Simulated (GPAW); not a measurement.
# Near-edge structure at the O K edge of Al2O3 (Corundum, R-3c), part 2 of 4

Aim: the dependence of the O K near-edge features of Al2O3 (Corundum, R-3c) on volume.

GPAW 26.7.0; X-ray absorption from dipole matrix elements to empty bands, plane-wave PAW revPBE.

So far. Step 2 (Ground state of the crystal): The mesh shows a gap of 6.26 eV, so the hole is first treated in a charged cell, without the excited electron.

**4. Spectrum with FCH, O atom 5**

The holes are 4.8 Å apart. In GPAW the data set carries the hole's charge, so charge=0 means a charged cell and charge=-1 a neutral one. The excited electron is left out and a uniform background balances the charge. After the field has converged, empty bands are computed with the density fixed and the dipole matrix elements are summed.

The absorber has 2 Al at 1.85 Å and 2 Al at 1.97 Å (4-fold, site symmetry 2).

Contents of xas.py:

```python
import numpy as np
from ase import Atoms
from ase.parallel import parprint, paropen
from gpaw import GPAW, PW, FermiDirac, Mixer, MixerDif, setup_paths
from gpaw.test import gen
setup_paths.insert(0, '.')
gen('O', name='fch1s', xcname='revPBE', corehole=(1, 0, 1), write_xml=True)
from gpaw.mpi import world
world.barrier()

atoms = Atoms('Al4O6',
    cell=[[-2.38025, 4.12271393, 0],
     [2.38025, 4.12271393, 0],
     [-2.38025, -1.37423798, -4.33186667]],
    scaled_positions=[[0.85216, 0.29568, 0.44352],
     [0.64784, 0.70432, 0.05648],
     [0.14784, 0.70432, 0.55648],
     [0.35216, 0.29568, 0.94352],
     [0.75, 0.80668, 0.75],
     [0.44332, 0.5, 0.75],
     [0.05668, 0.19332, 0.75],
     [0.25, 0.19332, 0.25],
     [0.55668, 0.5, 0.25],
     [0.94332, 0.80668, 0.25]],
    pbc=True)
atoms.calc = calc = GPAW(legacy_gpaw=True, mode=PW(500, force_complex_dtype=True), xc='revPBE', setups={4: 'fch1s'},
    kpts={'size': (5, 5, 5), 'gamma': True}, occupations=FermiDirac(0.02),
    charge=0, mixer=Mixer(0.1, 5, 50), maxiter=150,
    convergence={'density': 0.0001, 'eigenstates': 1e-6}, txt='scf.txt')
energy = atoms.get_potential_energy() + calc.get_reference_energy()
ef = calc.get_fermi_level()
out = dict(energy=energy, fermi=ef, forces=atoms.get_forces().tolist())
parprint(f'all-electron energy {energy:.4f} eV, Fermi level {ef:.4f} eV')
ev = np.array([[calc.get_eigenvalues(k, s) for k in range(len(calc.get_ibz_k_points()))] for s in range(calc.get_number_of_spins())])
out['homo'], out['lumo'], out['counts'] = ev[ev < ef].max(), ev[ev > ef].min(), sorted(set((ev < ef).sum((0, 2)).tolist()))
out['filled'] = (ev[:, 0] < ef).sum(1).tolist()

from ase.units import Ha
from gpaw.xas import dipole_matrix_elements
nb = int(calc.get_number_of_electrons() / 2) + 54
top, nb = nb, nb + 8 + nb // 12
nscf = calc.fixed_density(kpts={'size': (7, 7, 7), 'gamma': True}, nbands=nb,
    convergence={'bands': top, 'eigenstates': 5e-3}, maxiter=60, txt='nscf.txt')
cell = atoms.cell.array
ops = [cell.T @ U.T @ np.linalg.inv(cell.T) for U in nscf.wfs.kd.symmetry.op_scc]
filled = [24]  # bands filled in the ground state, by spin
E = np.arange(-6, 34, 0.1)
fwhm = np.interp(E, [4, 25], [0.9, 3.5])
Y, X, zero, highest = 0, 0, 1e9, 1e9
for spin in range(nscf.get_number_of_spins()):
    wfs = nscf.wfs
    mine = wfs.bd.get_slice()  # this rank's bands
    A = dipole_matrix_elements(wfs.setups[4])
    eps = np.zeros((wfs.kd.nibzkpts, nb))
    d = np.zeros((3, A.shape[1], wfs.kd.nibzkpts, nb), complex)
    for kpt in wfs.kpt_u:
        if kpt.s == spin and 4 in kpt.P_ani:
            eps[kpt.k, mine] = kpt.eps_n * Ha
            d[:, :, kpt.k, mine] = (kpt.weight * wfs.nspins / 2) ** 0.5 * np.inner(A, kpt.P_ani[4])
    world.sum(eps)
    world.sum(d)
    T = np.einsum('amkn,bmkn->abkn', d, d.conj()).real
    T = sum(np.einsum('ai,ijkn,bj->abkn', R, T, R) for R in ops) / len(ops)
    empty = np.ones_like(eps, bool) & (np.arange(nb) >= filled[spin])
    zero, highest = min(zero, eps[empty].min()), min(highest, eps[:, top - 1].min())
    lines = [(eps, T, empty)] if spin == 0 else lines + [(eps, T, empty)]
for eps, T, empty in lines:
    f = np.einsum('aakn->akn', T).reshape(3, -1)
    x = eps.ravel() - zero
    w = np.interp(x, E, fwhm) / 2.35482
    g = np.exp(-0.5 * ((E[:, None] - x) / w) ** 2) / (w * (2 * np.pi) ** 0.5)
    Y = Y + (f * empty.ravel()) @ g.T
    X = X + (f * ~empty.ravel()) @ g.T
out.update(E=E.round(2).tolist(), xas=Y.tolist(), xes=X.tolist(), zero=zero, valid=highest - zero, nk=len(eps), nb=nb)
for i in range(0, len(E), 10):
    parprint(f'{E[i]:7.2f}', *(f'{v:10.3e}' for v in Y[:, i]))
import json
with paropen('out.json', 'w') as f:
    json.dump(out, f)
```

Command:

```
> OMP_NUM_THREADS=1 mpirun -n 4 gpaw python xas.py
```

Numbers of over 12 decimals in the logs are rounded to 6 here.

The program printed:

```text
Input parameters:
  convergence: {density: 0.0001,
                eigenstates: 1e-06}
  kpts: {gamma: True,
         size: (5, 5, 5)}
  maxiter: 150
  mixer: {backend: pulay,
          beta: 0.1,
          method: separate,
          nmaxold: 5,
          weight: 50}
  mode: {ecut: 500.0,
         force_complex_dtype: True,
         name: pw}
  occupations: {fixmagmom: False,
                name: fermi-dirac,
                width: 0.02}
  setups: {4: fch1s}
  xc: revPBE

Initialize ...

[... PAW data sets ...]

Reference energy: -38122.698864  # eV

Spin-paired calculation

[... convergence settings ...]
Symmetries present (total): 1
  [... symmetry matrices ...]

125 k-points: 5 x 5 x 5 Monkhorst-Pack grid
63 k-points in the irreducible part of the Brillouin zone
       k-points in crystal coordinates                weights
   0:     0.00000000    0.00000000    0.00000000          1/125
   1:     0.00000000    0.00000000    0.20000000          2/125
   2:     0.00000000    0.00000000    0.40000000          2/125
   3:     0.00000000    0.20000000   -0.40000000          2/125
   4:     0.00000000    0.20000000   -0.20000000          2/125
   5:     0.00000000    0.20000000    0.00000000          2/125
   6:     0.00000000    0.20000000    0.20000000          2/125
   7:     0.00000000    0.20000000    0.40000000          2/125
   8:     0.00000000    0.40000000   -0.40000000          2/125
   9:     0.00000000    0.40000000   -0.20000000          2/125
          ...
  62:     0.40000000    0.40000000    0.40000000          2/125

Wave functions: Plane wave expansion
  Cutoff energy: 500.000 eV
  Number of coefficients (min, max): 2131, 2172
  Pulay-stress correction: 0.000000 eV/Ang^3 (de/decut=0.000000)
  Using FFTW library
  Wavefunction extrapolation:
    Improved wavefunction reuse through dual PAW basis

Occupation numbers: Fermi-Dirac:
  width: 0.0200  # eV

Eigensolver
   Davidson(niter=2)

Densities:
  Coarse grid: 25*25*27 grid
  Fine grid: 50*50*54 grid
  Total Charge: 1.000000

Density mixing:
  Method: separate
  Backend: pulay
  Linear mixing parameter: 0.1
  old densities: 5
  Width of damping distribution: 1.1
  Damping of long wavelength oscillations: 50

[... Hamiltonian set-up ...]
Number of atoms: 10
Number of atomic orbitals: 40
Number of bands in calculation: 33
Number of valence electrons: 48
Bands to converge: occupied

... initialized

Initializing position-dependent things.

Density initialized from atomic densities
Creating initial wave functions:
  33 bands from LCAO basis set

               O Al

              O
          AlO
             O Al
           O

        AlO

Atomic positions and initial magnetic moments

Positions:
   0 Al    -2.380250    4.122714   -1.921270    ( 0.0000,  0.0000,  0.0000)
   1 Al    -0.000000    5.496952   -0.244664    ( 0.0000,  0.0000,  0.0000)
   2 Al    -0.000000    2.748476   -2.410597    ( 0.0000,  0.0000,  0.0000)
   3 Al    -2.380250    1.374238   -4.087203    ( 0.0000,  0.0000,  0.0000)
   4 O     -1.650275    5.387068   -3.248900    ( 0.0000,  0.0000,  0.0000)
   5 O     -1.650275    2.858360   -3.248900    ( 0.0000,  0.0000,  0.0000)
   6 O     -1.459950   -0.000000   -3.248900    ( 0.0000,  0.0000,  0.0000)
   7 O     -0.729975    1.484122   -1.082967    ( 0.0000,  0.0000,  0.0000)
   8 O     -0.729975    4.012830   -1.082967    ( 0.0000,  0.0000,  0.0000)
   9 O     -0.920300    6.871190   -1.082967    ( 0.0000,  0.0000,  0.0000)

Unit cell:
           periodic     x           y           z      points  spacing
  1. axis:    yes   -2.380250    4.122714    0.000000    25     0.1572
  2. axis:    yes    2.380250    4.122714    0.000000    25     0.1392
  3. axis:    yes   -2.380250   -1.374238   -4.331867    27     0.1604

  Lengths:   4.760500   4.760500   5.130223
  Angles:  117.643335  90.000000  60.000000

Effective grid spacing dv^(1/3) = 0.1714

iter:   1  -102.731763
iter:   2   -99.109369   -1.47  -0.78
iter:   3   -94.485891   -0.97  -0.87
iter:   4   -94.634975   -2.09  -1.20
iter:   5   -94.746787   -2.07  -1.38
iter:   6   -94.737178   -2.73  -2.15
iter:   7   -94.720708   -3.57  -2.21
iter:   8   -94.724826c  -3.42  -2.51
iter:   9   -94.719665c  -3.64  -2.46
iter:  10   -94.719517c  -5.62  -3.17
iter:  11   -94.719550c  -5.47  -3.42
iter:  12   -94.719503c  -5.68  -3.42
iter:  13   -94.719502c  -7.28c -3.72
iter:  14   -94.719509c  -6.72c -3.80
iter:  15   -94.719509c  -7.52c -4.22c

Converged after 15 iterations.

Dipole moment: (-0.395138, 0.403060, -0.541781) |e|*Ang

Energy contributions relative to reference atoms: (reference = -38122.698864)

Kinetic:        +60.222173
Potential:      -72.672898
External:        +0.000000
XC:             -82.433843
Entropy (-ST):   -0.000000
Local:           +0.165060
SIC:             +0.000000
--------------------------
Free energy:    -94.719509
Extrapolated:   -94.719509

Showing only first 2 kpts
 Kpt  Band  Eigenvalues  Occupancy
  0    22      6.47502    2.00000
  0    23      6.67223    2.00000
  0    24     12.18254    0.00000
  0    25     15.68555    0.00000

  1    22      6.45423    2.00000
  1    23      6.64213    2.00000
  1    24     12.83061    0.00000
[...]
Fermi level: 7.74106

Gap: 5.510 eV
Transition (v -> c):
  (s=0, k=0, n=23, [0.00, 0.00, 0.00]) -> (s=0, k=0, n=24, [0.00, 0.00, 0.00])
No difference between direct/indirect transitions

Forces in eV/Ang:
  0 Al   -1.02543   -1.82647    2.11517
  1 Al   -1.06857   -1.80158   -2.11498
  2 Al   -0.94775    2.10804    1.80325
  3 Al    2.29967    0.23455   -1.80163
  4 O     0.22597    0.38519   -0.00047
  5 O    -0.01557    0.58052   -0.01424
  6 O     0.51322    0.27639    0.01807
  7 O     0.24398    0.42497   -0.00045
  8 O    -0.38587   -0.03389   -0.04360
  9 O     0.16018   -0.34581    0.04140
Scalar-relativistic atomic revPBE calculation for O (Oxygen, Z=8)
Core hole in 1s state (1s occupation: 1.0)
300 radial gridpoints.
|------------------------------------------------|
|------------------------------------------------|
[... the atom generator's iteration count ...]

Energy contributions:
-------------------------
Kinetic:      +54.530280
XC:            -6.272594
Potential:   -102.916977
-------------------------
Total:        -54.659291

state      eigenvalue         ekin         rmax
-----------------------------------------------
1s^1.0 :   -21.906249    31.054629        0.126
2s^2.0 :    -1.610682     4.119458        0.796
2p^4.0 :    -1.060364     3.809184        0.687
-----------------------------------------------
(units: Bohr and Hartree)

Generating PAW setup
Kinetic energy of the core from tauc = 31.080249
Cutoffs:
rc(s)=1.300
rc(p)=1.130
rc(d)=1.170
rc(vbar)=1.300
rc(comp)=1.260
rc(nct)=1.300

Kinetic energy of the core states: 31.054629
Charge: 1.0
Core electrons: 1.0
Valence electrons: 6.0
Pseudo-core charge: 0.000186
Shape function alpha=6.299
Pseudo-electron charge 5.291977
state    eigenvalue         norm
--------------------------------
2s(2) :    -1.610682     1.066260
*s    :    -0.610682
2p(4) :    -1.060364     0.789818
*p    :    -0.060364
*d    :     0.000000
--------------------------------

Diagonalizing with gridspacing h=0.050

state   all-electron     PAW
-------------------------------
2s:      -1.610682    -1.612130
2p:      -1.060364    -1.066633
*d:                   -0.064109
*f:                   -0.013753
-------------------------------
all-electron energy -38217.4184 eV, Fermi level 7.7411 eV
[...]
31.00  4.788e-05  4.598e-05  4.593e-05
  32.00  4.912e-05  4.637e-05  5.689e-05
  33.00  4.800e-05  4.475e-05  6.401e-05
```

It took 4.9 min on 4 MPI ranks of Intel Xeon at 2.50GHz (Skylake/Cascade Lake), shared host; peak memory 0.52 GiB.

The O K spectrum, O atom 5, full core hole (charged cell) (energy from the lowest empty level; intensity scaled to a mean of 1 over the first 20 eV; polarised curves are means over the symmetry-equivalent atoms):

| E (eV) | isotropic | ε ⊥ c | ε ∥ c |
| --- | --- | --- | --- |
| -2.0 | 0.00 | 0.00 | 0.00 |
| -0.5 | 0.00 | 0.00 | 0.00 |
| 1.0 | 0.07 | 0.08 | 0.06 |
| 2.5 | 0.38 | 0.39 | 0.36 |
| 4.0 | 2.86 | 2.83 | 2.93 |
| 5.5 | 2.01 | 2.25 | 1.55 |
| 7.0 | 2.68 | 2.49 | 3.05 |
| 8.5 | 1.73 | 1.58 | 2.02 |
| 10.0 | 0.77 | 0.71 | 0.90 |
| 11.5 | 0.40 | 0.44 | 0.32 |
| 13.0 | 0.38 | 0.48 | 0.17 |
| 14.5 | 0.45 | 0.58 | 0.21 |
| 16.0 | 0.49 | 0.53 | 0.42 |
| 17.5 | 0.51 | 0.47 | 0.61 |
| 19.0 | 0.53 | 0.49 | 0.61 |
| 20.5 | 0.58 | 0.59 | 0.55 |
| 22.0 | 0.82 | 0.86 | 0.73 |
| 23.5 | 0.92 | 0.97 | 0.82 |
| 25.0 | 0.74 | 0.78 | 0.66 |
| 26.5 | 0.56 | 0.62 | 0.46 |

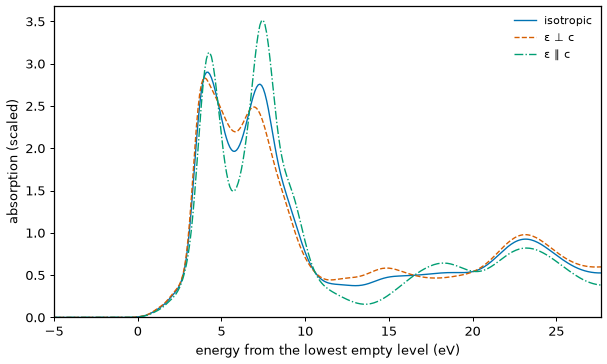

The O K edge, O atom 5, full core hole (charged cell): main maxima at 4.2, 7.3 and 23.2 eV.

Main maxima below 24 eV (height): 4.2 eV (2.90), 7.3 eV (2.76) and 23.2 eV (0.93). A K edge sees empty p states on the absorber.

The hole costs E(hole) − E(ground) = 530.00 eV, and the lowest empty level of the hole cell on the spectrum's mesh lies at 12.18 eV, which puts the zero at 542.18 eV. One term is added: -8.91 eV, since the hole is spin-paired here and a spin-polarised one costs that much less in the free atom (computed apart). The photon energy is then 533.27 eV. The functional and the charged cell's background leave an error of a few eV in such absolute values.

**5. Cell without a hole, the energy reference**

The cell changes for the next run, so it gets a reference energy of its own.

The cell differs from the one that the last finished run ended in (a 4.760 → 4.663 Å, b 4.760 → 4.663 Å, c 5.130 → 5.025 Å).

Contents of scf.py:

```python
import numpy as np
from ase import Atoms
from ase.parallel import parprint, paropen
from gpaw import GPAW, PW, FermiDirac, Mixer, MixerDif, setup_paths
from gpaw.test import gen
setup_paths.insert(0, '.')
gen('O', name='nch1s', xcname='revPBE', corehole=(1, 0, 0), write_xml=True)
from gpaw.mpi import world
world.barrier()

atoms = Atoms('Al4O6',
    cell=[[-2.33165984, 4.0385533, 0],
     [2.33165984, 4.0385533, 0],
     [-2.33165984, -1.34618443, -4.24343641]],
    scaled_positions=[[0.85216, 0.29568, 0.44352],
     [0.64784, 0.70432, 0.05648],
     [0.14784, 0.70432, 0.55648],
     [0.35216, 0.29568, 0.94352],
     [0.75, 0.80668, 0.75],
     [0.44332, 0.5, 0.75],
     [0.05668, 0.19332, 0.75],
     [0.25, 0.19332, 0.25],
     [0.55668, 0.5, 0.25],
     [0.94332, 0.80668, 0.25]],
    pbc=True)
atoms.calc = calc = GPAW(legacy_gpaw=True, mode=PW(500, force_complex_dtype=True), xc='revPBE', setups={4: 'nch1s'},
    kpts={'size': (5, 5, 5), 'gamma': True}, occupations=FermiDirac(0.02),
    charge=0, mixer=Mixer(0.1, 5, 50), maxiter=150,
    convergence={'density': 0.0001, 'eigenstates': 1e-6}, txt='scf.txt')
energy = atoms.get_potential_energy() + calc.get_reference_energy()
ef = calc.get_fermi_level()
out = dict(energy=energy, fermi=ef, forces=atoms.get_forces().tolist())
parprint(f'all-electron energy {energy:.4f} eV, Fermi level {ef:.4f} eV')
ev = np.array([[calc.get_eigenvalues(k, s) for k in range(len(calc.get_ibz_k_points()))] for s in range(calc.get_number_of_spins())])
out['homo'], out['lumo'], out['counts'] = ev[ev < ef].max(), ev[ev > ef].min(), sorted(set((ev < ef).sum((0, 2)).tolist()))
out['filled'] = (ev[:, 0] < ef).sum(1).tolist()
import json
with paropen('out.json', 'w') as f:
    json.dump(out, f)
```

Command:

```
> OMP_NUM_THREADS=1 mpirun -n 4 gpaw python scf.py
```

The program printed:

```text
Input parameters:
  convergence: {density: 0.0001,
                eigenstates: 1e-06}
  kpts: {gamma: True,
         size: (5, 5, 5)}
  maxiter: 150
  mixer: {backend: pulay,
          beta: 0.1,
          method: separate,
          nmaxold: 5,
          weight: 50}
  mode: {ecut: 500.0,
         force_complex_dtype: True,
         name: pw}
  occupations: {fixmagmom: False,
                name: fermi-dirac,
[...]
--------------------------------
2s(2) :    -0.881898     1.082464
*s    :     0.118102
2p(4) :    -0.329595     0.879738
*p    :     0.670405
*d    :     0.000000
--------------------------------

Diagonalizing with gridspacing h=0.050

state   all-electron     PAW
-------------------------------
2s:      -0.881898    -0.883008
2p:      -0.329595    -0.333354
*d:                    0.048653
*f:                    0.076486
-------------------------------
all-electron energy -38746.6819 eV, Fermi level 8.7023 eV
[key lines of the parts left out:]
Converged after 13 iterations.
Dipole moment: (0.000000, 0.000000, 0.000000) |e|*Ang
Free energy:    -68.881152
Fermi level: 8.70234
```

Elapsed: 84 s, on 4 MPI ranks; peak memory 0.24 GiB.

Reference energy: -38746.682 eV with the cores included.

**6. Spectrum with FCH, O atom 5**

Shorter bonds are expected to push antibonding states and scattering resonances up, and longer ones down; the cell is scaled to test that.

Changed against the first core-hole run: volume scale from 1 to 0.94.

xas.py: that of step 4 with these lines changed.

```diff
@@ -11,5 +11,5 @@
 atoms = Atoms('Al4O6',
-    cell=[[-2.38025, 4.12271393, 0],
-     [2.38025, 4.12271393, 0],
-     [-2.38025, -1.37423798, -4.33186667]],
+    cell=[[-2.33165984, 4.0385533, 0],
+     [2.33165984, 4.0385533, 0],
+     [-2.33165984, -1.34618443, -4.24343641]],
     scaled_positions=[[0.85216, 0.29568, 0.44352],
@@ -39,3 +39,3 @@
 from gpaw.xas import dipole_matrix_elements
-nb = int(calc.get_number_of_electrons() / 2) + 54
+nb = int(calc.get_number_of_electrons() / 2) + 51
 top, nb = nb, nb + 8 + nb // 12
```

Command:

```
> OMP_NUM_THREADS=1 mpirun -n 4 gpaw python xas.py
```

The program printed:

```text
Input parameters:
  convergence: {density: 0.0001,
                eigenstates: 1e-06}
  kpts: {gamma: True,
         size: (5, 5, 5)}
  maxiter: 150
  mixer: {backend: pulay,
          beta: 0.1,
          method: separate,
          nmaxold: 5,
          weight: 50}
  mode: {ecut: 500.0,
         force_complex_dtype: True,
         name: pw}
  occupations: {fixmagmom: False,
                name: fermi-dirac,
[...]
*p    :    -0.060364
*d    :     0.000000
--------------------------------

Diagonalizing with gridspacing h=0.050

state   all-electron     PAW
-------------------------------
2s:      -1.610682    -1.612130
2p:      -1.060364    -1.066633
*d:                   -0.064109
*f:                   -0.013753
-------------------------------
all-electron energy -38217.3902 eV, Fermi level 8.7516 eV
[...]
32.00  4.875e-05  4.637e-05  4.939e-05
  33.00  4.909e-05  4.603e-05  5.962e-05
[key lines of the parts left out:]
Converged after 16 iterations.
Dipole moment: (-0.386510, 0.404438, -0.533639) |e|*Ang
Free energy:    -94.691334
Fermi level: 8.75162
```

Run time: 5.2 min. Hardware: 4 MPI ranks; peak memory 0.5 GiB; 17 min of CPU time.

| E (eV) | first run | this run |
| --- | --- | --- |
| -2.0 | 0.00 | 0.00 |
| -1.0 | 0.00 | 0.00 |
| 0.0 | 0.01 | 0.01 |
| 1.0 | 0.07 | 0.08 |
| 2.0 | 0.24 | 0.25 |
| 3.0 | 0.86 | 1.05 |
| 4.0 | 2.86 | 2.88 |
| 5.0 | 2.35 | 2.30 |
| 6.0 | 2.00 | 2.14 |
| 7.0 | 2.68 | 2.71 |
| 8.0 | 2.24 | 2.02 |
| 9.0 | 1.38 | 1.37 |
| 10.0 | 0.77 | 0.75 |
| 11.0 | 0.45 | 0.43 |
| 12.0 | 0.39 | 0.37 |
| 13.0 | 0.38 | 0.37 |
| 14.0 | 0.42 | 0.41 |
| 15.0 | 0.48 | 0.49 |
| 16.0 | 0.49 | 0.50 |
| 17.0 | 0.51 | 0.50 |
| 18.0 | 0.52 | 0.50 |
| 19.0 | 0.53 | 0.51 |
| 20.0 | 0.54 | 0.50 |
| 21.0 | 0.64 | 0.56 |
| 22.0 | 0.82 | 0.72 |
| 23.0 | 0.92 | 0.86 |
| 24.0 | 0.88 | 0.87 |
| 25.0 | 0.74 | 0.77 |
| 26.0 | 0.61 | 0.65 |

Against the first run the r.m.s. difference is 6 %. The highest intensity below 16 eV goes from 4.2 eV (2.90) to 4.1 eV (2.88).

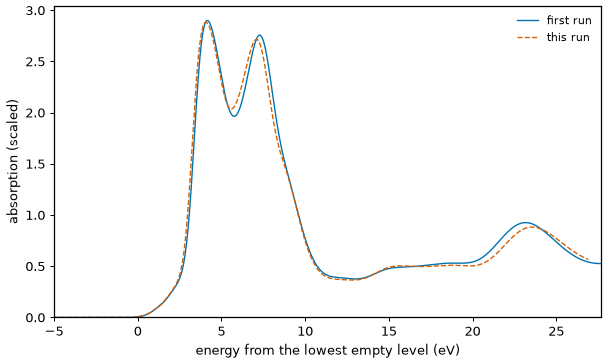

The effect of the change (volume scale from 1 to 0.94).

The photon energy of the zero moves by +0.76 eV.

**7. Reference energy of the cell**

The cell changes for the next run, so it gets a reference energy of its own.

The cell differs from the one that the last finished run ended in (a 4.663 → 4.712 Å, b 4.663 → 4.712 Å, c 5.025 → 5.078 Å).

scf.py: that of step 5 with these lines changed.

```diff
@@ -11,5 +11,5 @@
 atoms = Atoms('Al4O6',
-    cell=[[-2.33165984, 4.0385533, 0],
-     [2.33165984, 4.0385533, 0],
-     [-2.33165984, -1.34618443, -4.24343641]],
+    cell=[[-2.35620543, 4.08106751, 0],
+     [2.35620543, 4.08106751, 0],
+     [-2.35620543, -1.36035584, -4.28810745]],
     scaled_positions=[[0.85216, 0.29568, 0.44352],
```

Command:

```
> OMP_NUM_THREADS=1 mpirun -n 4 gpaw python scf.py
```

The program printed:

```text
Input parameters:
  convergence: {density: 0.0001,
                eigenstates: 1e-06}
  kpts: {gamma: True,
         size: (5, 5, 5)}
  maxiter: 150
  mixer: {backend: pulay,
          beta: 0.1,
          method: separate,
          nmaxold: 5,
          weight: 50}
  mode: {ecut: 500.0,
         force_complex_dtype: True,
         name: pw}
  occupations: {fixmagmom: False,
                name: fermi-dirac,
[...]
--------------------------------
2s(2) :    -0.881898     1.082464
*s    :     0.118102
2p(4) :    -0.329595     0.879738
*p    :     0.670405
*d    :     0.000000
--------------------------------

Diagonalizing with gridspacing h=0.050

state   all-electron     PAW
-------------------------------
2s:      -0.881898    -0.883008
2p:      -0.329595    -0.333354
*d:                    0.048653
*f:                    0.076486
-------------------------------
all-electron energy -38747.1209 eV, Fermi level 8.1697 eV
[key lines of the parts left out:]
Converged after 13 iterations.
Dipole moment: (0.000000, 0.000000, 0.000000) |e|*Ang
Free energy:    -69.320158
Fermi level: 8.16974
```

Run time: 85 s. Hardware: 4 MPI ranks; peak memory 0.24 GiB.

Reference energy: -38747.121 eV with the cores included.

(Continued in part 3 of 4.)

[Banner, clock and machine lines of the logs are left out without a mark of their own.]

[Logs are printed without paths, hosts, clocks, repeated set-up lines and the standing remarks that a program may print on its own settings, such as how far it seeks lower states.]

[Hosts, paths, dates, database ids (printed as entryN), source tags and the programs' standing remarks are cut or masked in the printed files.]

[Lists of maxima count a maximum above −3 eV only where it reaches 4 % of the highest in the window and stands out from its surroundings by 2 % of it (1.5 % where it reaches 55 %); shoulders and weaker maxima are passed over, and of the rest the first, up to two pre-edge ones and the few strongest are named.]
